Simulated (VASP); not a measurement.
# Single-point calculation of Ta (part 1 of 3)

- system: Ta (slab, 6 atoms in the cell)
- method: Kohn-Sham DFT of a periodic cell, LDA, DFT+U, VASP PAW LDA potentials, recommended, no spin polarisation (VASP 6.6.1)

The structure derives from an entry of the Crystallography Open Database. It belongs to a series of runs on one base structure; here: U = 2; the (1 0 0) slab of Ta, cut from the database cell, not relaxed.

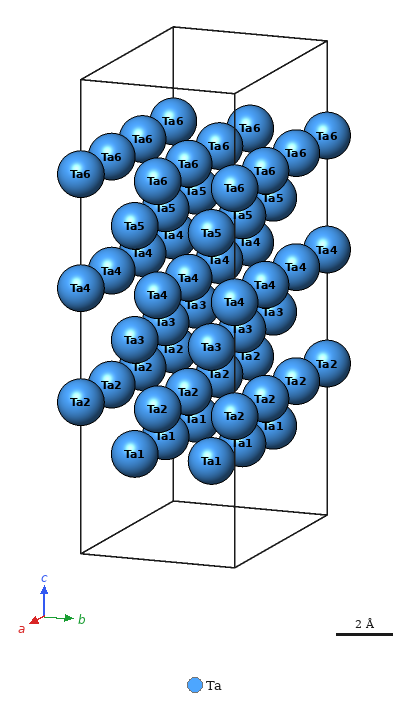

The structure (spheres-only view of the 3 × 2 repeat of the cell, with the vacuum cut short, seen slightly off an axis; atoms are numbered from 1 in the order of the input).

**INCAR**
```
SYSTEM = Ta
PREC = Accurate
ENCUT = 520
EDIFF = 1E-6
ISMEAR = -1
SIGMA = 0.05
LREAL = .FALSE.
LASPH = .TRUE.
NELM = 80
ALGO = Normal
ISIF = 2
LWAVE = .FALSE.
LCHARG = .FALSE.
LMAXMIX = 4
LDAU = .TRUE.
LDAUTYPE = 2
LDAUL = 2
LDAUU = 2
LDAUJ = 0
LDAUPRINT = 1
LDIPOL = .TRUE.
IDIPOL = 3
DIPOL = 0.5 0.5 0.500
GGA = CA
```

**KPOINTS**
```
regular mesh
0
G
  7 7 1
  0 0 0
```

**POSCAR**
```
Ta
1.0
    2.9839906166      0.0000000000      0.0000000000
    0.0000000000      2.9839906166      0.0000000000
    0.0000000000      0.0000000000     25.5500000000
Ta
6
Direct
    0.5000000000      0.5000000000      0.2935420744
    0.0000000000      0.0000000000      0.3761252446
    0.5000000000      0.5000000000      0.4587084149
    0.0000000000      0.0000000000      0.5412915851
    0.5000000000      0.5000000000      0.6238747554
    0.0000000000      0.0000000000      0.7064579256
```

Machine: 1 thread of Intel Xeon (Granite Rapids), 192 GiB of memory available, shared host.

Command:
```bash
cat potpaw_LDA.64/Ta_pv/POTCAR > POTCAR
mpirun -np 1 vasp_std > vasp.out
```

**OSZICAR**
```
N       E                     dE             d eps       ncg     rms          rms(c)
DAV:   1     0.586089692808E+03    0.58609E+03   -0.37851E+04   996   0.155E+03
DAV:   2    -0.417341158567E+02   -0.62782E+03   -0.61517E+03   903   0.420E+02
DAV:   3    -0.664210292864E+02   -0.24687E+02   -0.23873E+02  1017   0.709E+01
DAV:   4    -0.676028707295E+02   -0.11818E+01   -0.11372E+01  1080   0.128E+01
DAV:   5    -0.676679881205E+02   -0.65117E-01   -0.63052E-01  1099   0.240E+00    0.290E+01
DAV:   6    -0.924030651074E+02   -0.24735E+02   -0.24671E+02  1186   0.578E+01    0.242E+01
DAV:   7    -0.688570517830E+02    0.23546E+02   -0.40734E+02  1195   0.430E+01    0.179E+01
DAV:   8    -0.643645337035E+02    0.44925E+01   -0.57903E+01  1001   0.226E+01    0.800E+00
DAV:   9    -0.613057077710E+02    0.30588E+01   -0.15937E+01  1097   0.124E+01    0.324E+00
DAV:  10    -0.614758136100E+02   -0.17011E+00   -0.15545E+00  1009   0.452E+00    0.277E+00
DAV:  11    -0.615175228051E+02   -0.41709E-01   -0.37953E-01  1121   0.179E+00    0.256E+00
DAV:  12    -0.615384684827E+02   -0.20946E-01   -0.17990E-01  1040   0.312E+00    0.188E+00
DAV:  13    -0.614642614003E+02    0.74207E-01   -0.17877E-01   960   0.208E+00    0.184E+00
DAV:  14    -0.614285561244E+02    0.35705E-01   -0.69541E-02  1088   0.182E+00    0.130E+00
DAV:  15    -0.614242343721E+02    0.43218E-02   -0.78036E-03   984   0.496E-01    0.101E+00
DAV:  16    -0.614136228218E+02    0.10612E-01   -0.50457E-02  1072   0.169E+00    0.388E-01
DAV:  17    -0.614128644527E+02    0.75837E-03   -0.87686E-03   928   0.406E-01    0.361E-02
DAV:  18    -0.614129376639E+02   -0.73211E-04   -0.53117E-04  1088   0.820E-02    0.314E-02
DAV:  19    -0.614129946328E+02   -0.56969E-04   -0.77842E-05   992   0.496E-02    0.139E-02
DAV:  20    -0.614130142553E+02   -0.19623E-04   -0.20565E-05   952   0.287E-02    0.668E-03
DAV:  21    -0.614130424934E+02   -0.28238E-04   -0.30531E-05  1008   0.381E-02    0.177E-02
DAV:  22    -0.614130460743E+02   -0.35809E-05   -0.35191E-06   745   0.112E-02    0.109E-02
DAV:  23    -0.614130524034E+02   -0.63291E-05   -0.12806E-05   824   0.253E-02    0.456E-03
DAV:  24    -0.614130575689E+02   -0.51655E-05   -0.10443E-06   632   0.705E-03    0.282E-03
DAV:  25    -0.614130637769E+02   -0.62081E-05   -0.39700E-07   624   0.285E-03    0.130E-03
DAV:  26    -0.614130689292E+02   -0.51523E-05   -0.22317E-07   602   0.216E-03    0.537E-04
DAV:  27    -0.614130723449E+02   -0.34156E-05   -0.15495E-07   603   0.123E-03    0.247E-04
DAV:  28    -0.614130733472E+02   -0.10024E-05   -0.51243E-08   587   0.608E-04    0.205E-04
DAV:  29    -0.614130735218E+02   -0.17454E-06   -0.18562E-08   558   0.477E-04
   1 F= -.61413074E+02 E0= -.61387997E+02  d E =-.501531E-01
```

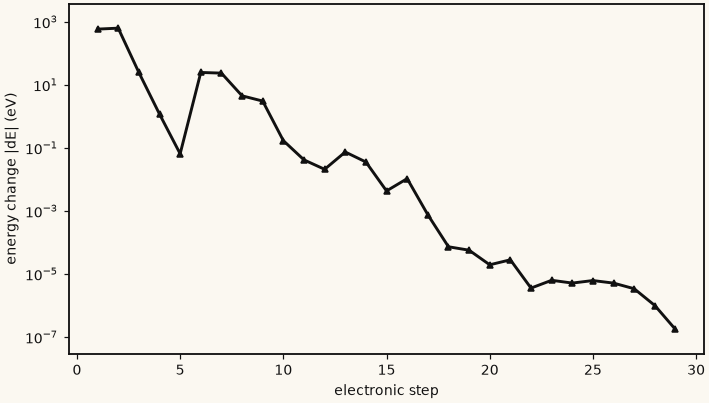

Convergence of the self-consistent field: energy change |dE| against the electronic step. It takes 29 electronic steps. The density is held fixed in the first few steps, and dE rises again when its update begins.

**Parts of OUTCAR**
```
SYSTEM = Ta
   PREC = Accurate
   ENCUT = 520
   EDIFF = 1E-6
   ISMEAR = -1
   LREAL = .FALSE.
   LASPH = .TRUE.
   NELM = 80
   ISIF = 2
   GGA = CA

 ion  position               nearest neighbor table
   1  0.500  0.500  0.294-   2 2.98   2 2.98   2 2.98   2 2.98
   2  0.000  0.000  0.376-   1 2.98   1 2.98   1 2.98   1 2.98   3 2.98   3 2.98   3 2.98   3 2.98

   3  0.500  0.500  0.459-   4 2.98   4 2.98   4 2.98   4 2.98   2 2.98   2 2.98   2 2.98   2 2.98

   4  0.000  0.000  0.541-   3 2.98   3 2.98   3 2.98   3 2.98   5 2.98   5 2.98   5 2.98   5 2.98

   5  0.500  0.500  0.624-   6 2.98   6 2.98   6 2.98   6 2.98   4 2.98   4 2.98   4 2.98   4 2.98

   6  0.000  0.000  0.706-   5 2.98   5 2.98   5 2.98   5 2.98

  LATTYP: Found a simple tetragonal cell.
 ALAT       =     2.9839906166
 C/A-ratio  =     8.5623593646

  Lattice vectors:

 A1 = (   2.9839906166,   0.0000000000,   0.0000000000)
 A2 = (   0.0000000000,   2.9839906166,   0.0000000000)
 A3 = (   0.0000000000,   0.0000000000,  25.5500000000)

Analysis of symmetry for initial positions (statically):
=====================================================================
 Subroutine PRICEL returns:
 Original cell was already a primitive cell.

 Routine SETGRP: Setting up the symmetry group for a
 simple tetragonal supercell.

 Subroutine GETGRP returns: Found 16 space group operations
 (whereof  8 operations were pure point group operations)
 out of a pool of 16 trial point group operations.

The static configuration has the point symmetry C_4v.
 The point group associated with its full space group is D_4h.

Analysis of symmetry for dynamics (positions and initial velocities):
=====================================================================
 Subroutine PRICEL returns:
 Original cell was already a primitive cell.

 Routine SETGRP: Setting up the symmetry group for a
 simple tetragonal supercell.

 Subroutine GETGRP returns: Found 16 space group operations
 (whereof  8 operations were pure point group operations)
 out of a pool of 16 trial point group operations.

The dynamic configuration has the point symmetry C_4v.
 The point group associated with its full space group is D_4h.

 Subroutine INISYM returns: Found 16 space group operations
 (whereof  8 operations are pure point group operations),
 and found     1 'primitive' translations

----------------------------------------------------------------------------------------

                                     Primitive cell

  volume of cell :     227.5023

  direct lattice vectors                    reciprocal lattice vectors
     2.983990617  0.000000000  0.000000000     0.335121697  0.000000000  0.000000000
     0.000000000  2.983990617  0.000000000     0.000000000  0.335121697  0.000000000
     0.000000000  0.000000000 25.550000000     0.000000000  0.000000000  0.039138943

  length of vectors
     2.983990617  2.983990617 25.550000000     0.335121697  0.335121697  0.039138943

  position of ions in fractional coordinates (direct lattice)
     0.500000000  0.500000000  0.293542074
     0.000000000  0.000000000  0.376125245
     0.500000000  0.500000000  0.458708415
     0.000000000  0.000000000  0.541291585
     0.500000000  0.500000000  0.623874755
     0.000000000  0.000000000  0.706457926

  ion indices of the primitive-cell ions
   primitive index   ion index
                 1           1
                 2           2
                 3           3
                 4           4
                 5           5
                 6           6

----------------------------------------------------------------------------------------

 KPOINTS: regular mesh

Automatic generation of k-mesh.
 Grid dimensions read from file:
 generate k-points for:    7    7    1

 Generating k-lattice:

  Cartesian coordinates                     Fractional coordinates (reciprocal lattice)
     0.047874528  0.000000000  0.000000000     0.142857143  0.000000000  0.000000000
     0.000000000  0.047874528  0.000000000     0.000000000  0.142857143  0.000000000
     0.000000000  0.000000000  0.039138943     0.000000000  0.000000000  1.000000000

  Length of vectors
     0.047874528  0.047874528  0.039138943

  Shift w.r.t. Gamma in fractional coordinates (k-lattice)
     0.000000000  0.000000000  0.000000000

 Subroutine IBZKPT returns following result:
 ===========================================

 Found     10 irreducible k-points:

 Following reciprocal coordinates:
            Coordinates               Weight
  0.000000  0.000000  0.000000      1.000000
  0.142857  0.000000  0.000000      4.000000
  0.285714  0.000000  0.000000      4.000000
  0.428571  0.000000  0.000000      4.000000
  0.142857  0.142857  0.000000      4.000000
  0.285714  0.142857  0.000000      8.000000
  0.428571  0.142857  0.000000      8.000000
  0.285714  0.285714  0.000000      4.000000
  0.428571  0.285714  0.000000      8.000000
  0.428571  0.428571  0.000000      4.000000
   k-points           NKPTS =     10   k-points in BZ     NKDIM =     10   number of bands    NBANDS=     39
   number of dos      NEDOS =    301   number of ions     NIONS =      6
   total plane-waves  NPLWV = 110592
   dimension x,y,z NGX =    24 NGY =   24 NGZ =  192
   dimension x,y,z NGXF=    48 NGYF=   48 NGZF=  384
   ions per type =               6
   NGX,Y,Z   is equivalent  to a cutoff of  13.37, 13.37, 12.49 a.u.
   NGXF,Y,Z  is equivalent  to a cutoff of  26.74, 26.74, 24.99 a.u.
 SYSTEM =  Ta
   PREC   = accura    normal or accurate (medium, high low for compatibility)
   ISTART =      0    job   : 0-new  1-cont  2-samecut
   ICHARG =      2    charge: 1-file 2-atom 10-const
   ISPIN  =      1    spin polarized calculation?
   LNONCOLLINEAR =      F non collinear calculations
   LSORBIT =      F    spin-orbit coupling
   LASPH  =      T    aspherical Exc in radial PAW
   ENCUT  =  520.0 eV  38.22 Ry    6.18 a.u.   5.55  5.55 47.51*2*pi/ulx,y,z
   NELM   =     80;   NELMIN=  2; NELMDL= -5     # of ELM steps
   EDIFF  = 0.1E-05   stopping-criterion for ELM
   LREAL  =      F    real-space projection
   EDIFFG = 0.1E-04   stopping-criterion for IOM
   NSW    =      0    number of steps for IOM
   IBRION =     -1    ionic relax: 0-MD 1-quasi-New 2-CG
   NFREE  =      0    steps in history (QN), initial steepest desc. (CG)
   ISIF   =      2    stress and relaxation
   ISYM   =      2    0-nonsym 1-usesym 2-fastsym
   POTIM  = 0.5000    time-step for ionic-motion
   TEBEG  =    0.0;   TEEND  =   0.0 temperature during run
   PSTRESS=    0.0 pullay stress
   NELECT =      66.0000    total number of electrons
   NUPDOWN=      -1.0000    fix difference up-down
   EMIN   =  10.00;   EMAX   =-10.00  energy-range for DOS
   EFERMI =   0.00;   METHOD = LEGACY
   ISMEAR =    -1;   SIGMA  =   0.05  broadening in eV -4-tet -1-fermi 0-gaus
   EFERMI_NEDOS =   21; number of points for ismear=-14 and -15
   IALGO  =     38    algorithm
   IMIX   =      4    mixing-type and parameters
     AMIX     =   0.40;   BMIX     =  1.00
     AMIX_MAG =   1.60;   BMIX_MAG =  1.00
  volume/ion in A,a.u.               =      37.92       255.88
  Fermi-wavevector in a.u.,A,eV,Ry     =   1.083746  2.047983 15.980118  1.174506
  Thomas-Fermi vector in A             =   2.219820
   LORBIT       =      0    0 simple, 1 ext, 2 COOP (PROOUT), +10 PAW based schemes
 LDA+U is selected, type is set to LDAUTYPE =  2
   angular momentum for each species LDAUL =     2
   U (eV)           for each species LDAUU =   2.0
   J (eV)           for each species LDAUJ =   0.0
   GGA     = CA    functional components
   LHFCALC =     F    Hartree Fock is set to
   AEXX    =    0.0000 exact exchange contribution
   IVDW    =     0    specifies the selected vdW correction
   LEPSILON=     F    determine dielectric tensor
   LRPA    =     F    only Hartree local field effects (RPA)
 non-spin polarized calculation
  energy-cutoff  :      520.00
  volume of cell :      227.50
 maximum number of plane-waves:      6175
 NGX is ok and might be reduce to    24
   NGX = 11   NGY = 11   NGZ = 95

atom =   1  type =  1  l = 2

 onsite density matrix

spin component  1

  0.1810  0.0000  0.0000 -0.0000  0.0000
  0.0000  0.2374 -0.0000  0.0000 -0.0000
  0.0000 -0.0000  0.1968 -0.0000  0.0000
 -0.0000  0.0000 -0.0000  0.2374  0.0000
  0.0000 -0.0000  0.0000  0.0000  0.2801

spin component  2

  0.1810  0.0000  0.0000 -0.0000  0.0000
  0.0000  0.2374 -0.0000  0.0000 -0.0000
  0.0000 -0.0000  0.1968 -0.0000  0.0000
 -0.0000  0.0000 -0.0000  0.2374  0.0000
  0.0000 -0.0000  0.0000  0.0000  0.2801

 occupancies and eigenvectors

  o =  0.1810  v =  1.0000  0.0000  0.0000  0.0000  0.0000  0.0000  0.0000  0.0000  0.0000  0.0000      0.0000  0.0000  0.0000  0.0000  0.0000  0.0000  0.0000  0.0000  0.0000  0.0000
  o =  0.1810  v =  0.0000  0.0000  0.0000  0.0000  0.0000  1.0000  0.0000  0.0000  0.0000  0.0000      0.0000  0.0000  0.0000  0.0000  0.0000  0.0000  0.0000  0.0000  0.0000  0.0000
  o =  0.1968  v =  0.0000 -0.0000 -1.0000 -0.0000  0.0000  0.0000  0.0000  0.0000  0.0000  0.0000      0.0000  0.0000  0.0000  0.0000  0.0000  0.0000  0.0000  0.0000  0.0000  0.0000
  o =  0.1968  v =  0.0000  0.0000  0.0000  0.0000  0.0000  0.0000 -0.0000 -1.0000 -0.0000  0.0000      0.0000  0.0000  0.0000  0.0000  0.0000  0.0000  0.0000  0.0000  0.0000  0.0000
  o =  0.2374  v =  0.0000  0.0000  0.0000  0.0000  0.0000  0.0000 -0.0046 -0.0000  1.0000  0.0000      0.0000  0.0000  0.0000  0.0000  0.0000  0.0000  0.0000  0.0000  0.0000  0.0000
  o =  0.2374  v =  0.0000 -0.0046 -0.0000  1.0000  0.0000  0.0000  0.0000  0.0000  0.0000  0.0000      0.0000  0.0000  0.0000  0.0000  0.0000  0.0000  0.0000  0.0000  0.0000  0.0000
  o =  0.2374  v =  0.0000 -1.0000  0.0000 -0.0046  0.0000  0.0000  0.0000  0.0000  0.0000  0.0000      0.0000  0.0000  0.0000  0.0000  0.0000  0.0000  0.0000  0.0000  0.0000  0.0000
  o =  0.2374  v =  0.0000  0.0000  0.0000  0.0000  0.0000  0.0000 -1.0000  0.0000 -0.0046  0.0000      0.0000  0.0000  0.0000  0.0000  0.0000  0.0000  0.0000  0.0000  0.0000  0.0000
  o =  0.2801  v =  0.0000 -0.0000 -0.0000 -0.0000 -1.0000  0.0000  0.0000  0.0000  0.0000  0.0000      0.0000  0.0000  0.0000  0.0000  0.0000  0.0000  0.0000  0.0000  0.0000  0.0000
  o =  0.2801  v =  0.0000  0.0000  0.0000  0.0000  0.0000  0.0000 -0.0000 -0.0000 -0.0000 -1.0000      0.0000  0.0000  0.0000  0.0000  0.0000  0.0000  0.0000  0.0000  0.0000  0.0000

atom =   2  type =  1  l = 2

 onsite density matrix

spin component  1

  0.1694  0.0000  0.0000  0.0000 -0.0000
  0.0000  0.2483 -0.0000  0.0000  0.0000
  0.0000 -0.0000  0.1939 -0.0000 -0.0000
  0.0000  0.0000 -0.0000  0.2483  0.0000
 -0.0000  0.0000 -0.0000  0.0000  0.2586

spin component  2

  0.1694  0.0000  0.0000  0.0000 -0.0000
  0.0000  0.2483 -0.0000  0.0000  0.0000
  0.0000 -0.0000  0.1939 -0.0000 -0.0000
  0.0000  0.0000 -0.0000  0.2483  0.0000
 -0.0000  0.0000 -0.0000  0.0000  0.2586

 occupancies and eigenvectors

  o =  0.1694  v =  1.0000  0.0000  0.0000  0.0000  0.0000  0.0000  0.0000  0.0000  0.0000  0.0000      0.0000  0.0000  0.0000  0.0000  0.0000  0.0000  0.0000  0.0000  0.0000  0.0000
  o =  0.1694  v =  0.0000  0.0000  0.0000  0.0000  0.0000  1.0000  0.0000  0.0000  0.0000  0.0000      0.0000  0.0000  0.0000  0.0000  0.0000  0.0000  0.0000  0.0000  0.0000  0.0000
  o =  0.1939  v =  0.0000 -0.0000 -1.0000 -0.0000 -0.0000  0.0000  0.0000  0.0000  0.0000  0.0000      0.0000  0.0000  0.0000  0.0000  0.0000  0.0000  0.0000  0.0000  0.0000  0.0000
  o =  0.1939  v =  0.0000  0.0000  0.0000  0.0000  0.0000  0.0000 -0.0000 -1.0000 -0.0000 -0.0000      0.0000  0.0000  0.0000  0.0000  0.0000  0.0000  0.0000  0.0000  0.0000  0.0000
  o =  0.2483  v =  0.0000  0.8546  0.0000 -0.5193  0.0000  0.0000  0.0000  0.0000  0.0000  0.0000      0.0000  0.0000  0.0000  0.0000  0.0000  0.0000  0.0000  0.0000  0.0000  0.0000
  o =  0.2483  v =  0.0000  0.0000  0.0000  0.0000  0.0000  0.0000  0.8546  0.0000 -0.5193  0.0000      0.0000  0.0000  0.0000  0.0000  0.0000  0.0000  0.0000  0.0000  0.0000  0.0000
  o =  0.2483  v =  0.0000  0.0000  0.0000  0.0000  0.0000  0.0000  0.5193 -0.0000  0.8546  0.0000      0.0000  0.0000  0.0000  0.0000  0.0000  0.0000  0.0000  0.0000  0.0000  0.0000
  o =  0.2483  v =  0.0000  0.5193 -0.0000  0.8546  0.0000  0.0000  0.0000  0.0000  0.0000  0.0000      0.0000  0.0000  0.0000  0.0000  0.0000  0.0000  0.0000  0.0000  0.0000  0.0000
  o =  0.2586  v =  0.0000  0.0000  0.0000  0.0000  0.0000  0.0000 -0.0000 -0.0000  0.0000  1.0000      0.0000  0.0000  0.0000  0.0000  0.0000  0.0000  0.0000  0.0000  0.0000  0.0000
  o =  0.2586  v =  0.0000 -0.0000 -0.0000  0.0000  1.0000  0.0000  0.0000  0.0000  0.0000  0.0000      0.0000  0.0000  0.0000  0.0000  0.0000  0.0000  0.0000  0.0000  0.0000  0.0000

atom =   3  type =  1  l = 2

 onsite density matrix

spin component  1

  0.1849 -0.0000  0.0000  0.0000 -0.0000
 -0.0000  0.2577  0.0000 -0.0000  0.0000
  0.0000  0.0000  0.1734  0.0000 -0.0000
  0.0000 -0.0000  0.0000  0.2577 -0.0000
 -0.0000  0.0000 -0.0000 -0.0000  0.2536

spin component  2

  0.1849 -0.0000  0.0000  0.0000 -0.0000
 -0.0000  0.2577  0.0000 -0.0000  0.0000
  0.0000  0.0000  0.1734  0.0000 -0.0000
  0.0000 -0.0000  0.0000  0.2577 -0.0000
 -0.0000  0.0000 -0.0000 -0.0000  0.2536

 occupancies and eigenvectors
```
